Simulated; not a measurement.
# fcc Au(111) / fcc Cu(111) interface: transmission and 2AR, part 3 of 3

How much resistance does one fcc Au(111) / fcc Cu(111) interface add to a current across the layers? Experiment: current-perpendicular-to-plane resistances of sputtered multilayers at 4.2 K give 2AR = 0.3 ± 0.01 fΩ m² (J. Bass, CPP magnetoresistance of magnetic multilayers: a critical review, arXiv:1511.07387 (2015), Table 10). Those interfaces are textured, rough and intermixed over some layers.

unnamed code; plane-wave DFT, PBE, PAW files; ballistic transport by layer matching (Landauer), zero bias (the session's first sound run).

So far, transmission per spin nearest the Fermi level: step 2 (transmission: PBE) 0.616; step 6 (LDA) 0.608; step 8 (r2SCAN, cutoff 500 eV) 0.609; step 10 (k-mesh 15×15×1, in plane spacing 2.8838 Å, lattice of Au, PBE) 0.784; step 12 (k-mesh 17×17×1, in plane spacing 2.5562 Å, lattice of Cu, PBE) 0.203.

### Step 13. Resistance: PBE on the upper metal's lattice

This step: plane-wave DFT, PBE, PAW files; ballistic transport by layer matching (Landauer), zero bias; specific resistance of one interface, 1/T less the mean of the leads' 1/N.

This step gave:

* area resistance: 1.881 fΩ m²
* T over the leads' mean channel count: 0.3719
* twice the interface resistance (2AR, or 2AR* for magnets): 3.761 fΩ m²

Twice the interface resistance is 3.76 fΩ m² here, against 0.527 in the first run; 37.2 % of the two leads' mean channel count pass, 78.3 % before.

### Step 14. Transmission: PBE with spin-orbit coupling, k-mesh 13×13×1, least span asked of the mesh across the current 70 Å

Heavy elements are present, so the run is repeated with two-component spinors; it costs several times more and takes a coarser mesh. To save time only the energies from -0.04 to 0.04 eV are solved. The mesh is 30×30 and the cutoff, the files' own for this level, 420 eV.

This step: plane-wave DFT, PBE, fully relativistic PAW files, spin-orbit coupling; ballistic transport by layer matching (Landauer), zero bias.

The input, input.yaml:

```yaml
crystal:
  lattice:
    - [2.71996048, 0.0, 0.0]
    - [-1.35998024, 2.355554873, 0.0]
    - [0.0, 0.0, 40.4100037908]
  atoms:
    - { symbol: Au, position: [0.0, 0.0, 0.0247463476] }
    - { symbol: Au, position: [0.3333333333, 0.6666666667, 0.0902426575] }
    - { symbol: Au, position: [0.6666666667, 0.3333333333, 0.1557389674] }
    - { symbol: Au, position: [0.0, 0.0, 0.2212352774] }
    - { symbol: Au, position: [0.3333333333, 0.6666666667, 0.2867315873] }
    - { symbol: Au, position: [0.6666666667, 0.3333333333, 0.3522278972] }
    - { symbol: Au, position: [0.0, 0.0, 0.4177242072] }
    - { symbol: Au, position: [0.3333333333, 0.6666666667, 0.4832205171] }
    - { symbol: Au, position: [0.6666666667, 0.3333333333, 0.548716827] }
    - { symbol: Cu, position: [0.0, 0.0, 0.6042723826] }
    - { symbol: Cu, position: [0.3333333333, 0.6666666667, 0.6498871838] }
    - { symbol: Cu, position: [0.6666666667, 0.3333333333, 0.6955019849] }
    - { symbol: Cu, position: [0.0, 0.0, 0.7411167861] }
    - { symbol: Cu, position: [0.3333333333, 0.6666666667, 0.7867315873] }
    - { symbol: Cu, position: [0.6666666667, 0.3333333333, 0.8323463885] }
    - { symbol: Cu, position: [0.0, 0.0, 0.8779611897] }
    - { symbol: Cu, position: [0.3333333333, 0.6666666667, 0.9235759909] }
    - { symbol: Cu, position: [0.6666666667, 0.3333333333, 0.969190792] }
kpoints:
  mp_grid: { grid: [13, 13, 1] }
hamiltonian:
  xc: pbe
  pseudopotentials: { kind: paw_fr }
scf:
  occupations: { method: fermi_dirac, width: 0.1 }
output:
  transmission:
    leads: [[3, 4], [12, 13]]
    kmesh: [30, 30]
    e_range: [-0.04, 0.04]
    de: 0.04
magnetization:
  noncollinear: true
  spin_orbit: true
```

On the command line:

```
$ dft run input.yaml --threads 4 --pin off --max-ram 15360MiB --backend cpu --events-out ev --progress --plain --runs-dir out
```

Numbers of over 12 decimals in the logs are rounded to 6 here.

The log of the run:

```text
[...]
non-collinear run that drives no moment, with spin-orbit: no starting moment large enough to seed its density (crystal.atoms[].spin), no starting occupations that ask for one, no magnetisation constraint and no magnetic field, so the semilocal B_xc is pinned to zero
Crystal: 18 atoms, lattice volume = 258.908 Å³
Basis set: ecut = 420 eV, 5109 PW (Γ)
Bands: 412, of which v1, the nominal top of the filled ones, is band 342 counted from 1 (341 counted from 0)
Symmetry: 12 space group operations + 12 with time reversal
[...]
k-points: 21 of 169
Projection manifold: j_resolved (fully-relativistic pseudo-atomic orbitals)
[...]
SCF iter   1: F=—  HF=-178333.206433 eV  |F-HF|=—  |Δ(HF+E_count)|=         —  Δρ=1.66e-1  dr2=1.35e3  dr2_m=0.00e0 (ungated)  ethr=3.10e-3  |M|=0.00e0 ∫|m|=0.00e0 μB  |m|>n=0.0e0 m-floor=0.0e0 τ_xc=0.0e0  β_m=0.30  ⟨swp⟩=6.3  Hψ=19356  notcnv=0  defer=758
[...]
spin=Noncollinear: Kerker preconditioning applied to the charge; magnetization (m_x, m_y, m_z) channels mix plain (no charge-response kernel on spin).
SCF iter   2: F=—  HF=-178316.918929 eV  |F-HF|=—  |Δ(HF+E_count)|=    1.63e1  Δρ=7.95e-2  dr2=4.87e2  dr2_m=0.00e0 (ungated)  ethr=3.10e-3  |M|=0.00e0 ∫|m|=0.00e0 μB  |m|>n=0.0e0 m-floor=0.0e0 τ_xc=0.0e0  β_m=0.40  ⟨swp⟩=2.0  Hψ=8638  notcnv=0  defer=954
[...]
SCF iter  21: F=-178309.094281 eV  HF=-178309.094281 eV  |F-HF|=6.46e-8  |Δ(HF+E_count)|=   1.25e-8  Δρ=2.83e-6  dr2=6.54e-8  dr2_m=0.00e0 (ungated)  ethr=2.92e-11  |M|=0.00e0 ∫|m|=0.00e0 μB  |m|>n=0.0e0 m-floor=0.0e0 τ_xc=0.0e0  ⟨swp⟩=9.9  Hψ=19855  notcnv=0
SCF 1 converged in 21 iterations: F = -178309.094281 eV  dr2 = 6.54e-8
[...]
transmission: 291 of 2730 steps passed
transmission: 561 of 2730 steps passed
[...]
transmission: 2730 of 2730 steps passed
SCF converged after 21 iterations
Magnetization: |M| = 0.0000 μB,  M = (+0.0000, +0.0000, +0.0000) μB
Absolute magnetization: 0.0000 μB (∫|m|)
  site 0: m = (+0.0000, +0.0000, +0.0000) μB, |m| = 0.0000 μB  (R = 1.12 Å)
  site 1: m = (+0.0000, +0.0000, +0.0000) μB, |m| = 0.0000 μB  (R = 1.12 Å)
  site 2: m = (+0.0000, +0.0000, +0.0000) μB, |m| = 0.0000 μB  (R = 1.12 Å)
  site 3: m = (+0.0000, +0.0000, +0.0000) μB, |m| = 0.0000 μB  (R = 1.12 Å)
  site 4: m = (+0.0000, +0.0000, +0.0000) μB, |m| = 0.0000 μB  (R = 1.12 Å)
  site 5: m = (+0.0000, +0.0000, +0.0000) μB, |m| = 0.0000 μB  (R = 1.12 Å)
  site 6: m = (+0.0000, +0.0000, +0.0000) μB, |m| = 0.0000 μB  (R = 1.12 Å)
  site 7: m = (+0.0000, +0.0000, +0.0000) μB, |m| = 0.0000 μB  (R = 1.12 Å)
  site 8: m = (+0.0000, +0.0000, +0.0000) μB, |m| = 0.0000 μB  (R = 1.12 Å)
  site 9: m = (+0.0000, +0.0000, +0.0000) μB, |m| = 0.0000 μB  (R = 1.00 Å)
  site 10: m = (+0.0000, +0.0000, +0.0000) μB, |m| = 0.0000 μB  (R = 1.00 Å)
  site 11: m = (+0.0000, +0.0000, +0.0000) μB, |m| = 0.0000 μB  (R = 1.00 Å)
  site 12: m = (+0.0000, +0.0000, +0.0000) μB, |m| = 0.0000 μB  (R = 1.00 Å)
  site 13: m = (+0.0000, +0.0000, +0.0000) μB, |m| = 0.0000 μB  (R = 1.00 Å)
  site 14: m = (+0.0000, +0.0000, +0.0000) μB, |m| = 0.0000 μB  (R = 1.00 Å)
  site 15: m = (+0.0000, +0.0000, +0.0000) μB, |m| = 0.0000 μB  (R = 1.00 Å)
  site 16: m = (+0.0000, +0.0000, +0.0000) μB, |m| = 0.0000 μB  (R = 1.00 Å)
  site 17: m = (+0.0000, +0.0000, +0.0000) μB, |m| = 0.0000 μB  (R = 1.00 Å)
Free energy (F): -178309.094281 eV
[...]
Internal energy: -178308.883782 eV  (E = F + TS)
E sigma→0 (E₀):  -178308.989031 eV
Entropy (-TS):   -0.210499 eV (-11.694 meV/atom)
Fermi energy:    19.197517 eV
[...]
--- Band table (eV; the first three rows and the last of 21) ---
  k-point 0: bands = [... 338 lower, 17.3879, 17.3879, 17.4242, 17.4242, 17.4343, 17.4343, 17.4565, 17.4565, ... 66 higher]
  k-point 1: bands = [... 338 lower, 17.3872, 17.3872, 17.4734, 17.4734, 17.4942, 17.4942, 17.5423, 17.5423, ... 66 higher]
  k-point 2: bands = [... 338 lower, 17.4998, 17.4998, 17.5626, 17.5626, 17.7064, 17.7064, 17.7184, 17.7184, ... 66 higher]
  k-point 20: bands = [... 338 lower, 22.1063, 22.1063, 22.1610, 22.1610, 22.3379, 22.3379, 22.3910, 22.3910, ... 66 higher]
--- Transmission ---
  basis      : 55 plane waves across, 30 finite elements along
  points     : 91, standing for a mesh of 30 x 30
[...]
channels       : 1.300000e0 of both spins
[...]
slowest decay  : 0.0242 /Å at (0.1000, 0.0333)
[...]
channels       : 1.795556e0 of both spins
[...]
slowest decay  : 0.0563 /Å at (0.4000, 0.1667)
  junction   : crystal 0 to crystal 1, 12.21 to 30.17 Å
    transmission   : 1.210175e0 of both spins
[...]
```

The job ended after 9.7 min (4 threads of Arm Neoverse V1, shared host; peak memory 6.3 GiB).

Numbers from this step:

- free energy: -178309.0943 eV
- energy at zero smearing: -178308.9890 eV
- Fermi energy: 19.20 eV
- cell area: 6.407 Å²
- step of the lead's potential: 1.1 meV
- step of the upper lead's potential: 11.6 meV

Both spins together. The transmission, zone mean by energy, zero at the Fermi level:

| energy (eV) | transmission, zone mean |
| --- | --- |
| -0.0400 | 1.19 |
| 0.0000 | 1.21 |
| 0.0400 | 1.21 |

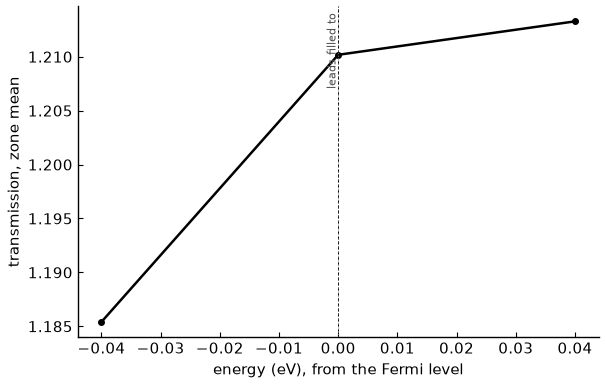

Transmission, zone mean, plotted against energy.

Over the solved energies the transmission, both spins together, lies between 1.19 and 1.21, out of 1.29 channels of the lead on average (up to 1.3).

### Step 15. Resistance: PBE with spin-orbit coupling

This step: plane-wave DFT, PBE, fully relativistic PAW files, spin-orbit coupling; ballistic transport by layer matching (Landauer), zero bias; specific resistance of one interface, 1/T less the mean of the leads' 1/N.

This step gave:

| Property | Result |
| --- | --- |
| area resistance | 0.2783 fΩ m² |
| T over the leads' mean channel count | 0.7750 |
| twice the interface resistance (2AR, or 2AR* for magnets) | 0.5566 fΩ m² |

Twice the interface resistance is 0.557 fΩ m² here, against 0.527 in the first run; 77.5 % of the two leads' mean channel count pass, 78.3 % before.

### Step 16. Outcome

| Item | Value |
| --- | --- |
| 2AR, PBE | 0.527 fΩ m² |
| 2AR, LDA | 0.534 fΩ m² |
| 2AR, r2SCAN | 0.553 fΩ m² |
| 2AR, PBE on the lower metal's lattice | 0.267 fΩ m² |
| 2AR, PBE on the upper metal's lattice | 3.76 fΩ m² |
| 2AR, PBE with spin-orbit coupling | 0.557 fΩ m² |
| twice the interface resistance (2AR, or 2AR* for magnets), measured | 0.3 fΩ m² at 4.2 K (measured, sputtered multilayers; J. Bass, CPP magnetoresistance of magnetic multilayers: a critical review, arXiv:1511.07387 (2015), Table 10) |

One interface gives 2AR = 0.527 fΩ m² (PBE). The functionals span 0.527 to 0.553 fΩ m². A mesh a third as fine gives 0.571 against 0.527 fΩ m². The misfit of 12 % is shared out in plane at constant volume, which leaves both metals far from their own cubic or hexagonal shape; the values belong to these strained forms. With a misfit of 12 %, the choice of the common lattice gives 0.267 on the lower metal's and 3.76 fΩ m² on the upper one's. Spin-orbit coupling changes it from 0.53 to 0.56 fΩ m², on a coarser mesh. Against the measured 0.3 fΩ m², PBE gives 0.527, a ratio of 1.8: a clear miss. A misfit of 12 % forced into one lattice distorts both Fermi surfaces, while real films relax by dislocations. Earlier muffin-tin calculations for the perfect interface gave 0.45 fΩ m² (same review, Table 14). The formula assumes diffuse scattering between interfaces; layers sit on ideal sites at each metal's own atomic volume.

[Logs are printed without paths, hosts, clocks, repeated set-up lines and the standing remarks that a program may print on its own settings, such as how far it seeks lower states.]

[Hosts, paths, dates, database ids (printed as entryN), source tags and the programs' standing remarks are cut or masked in the printed files.]
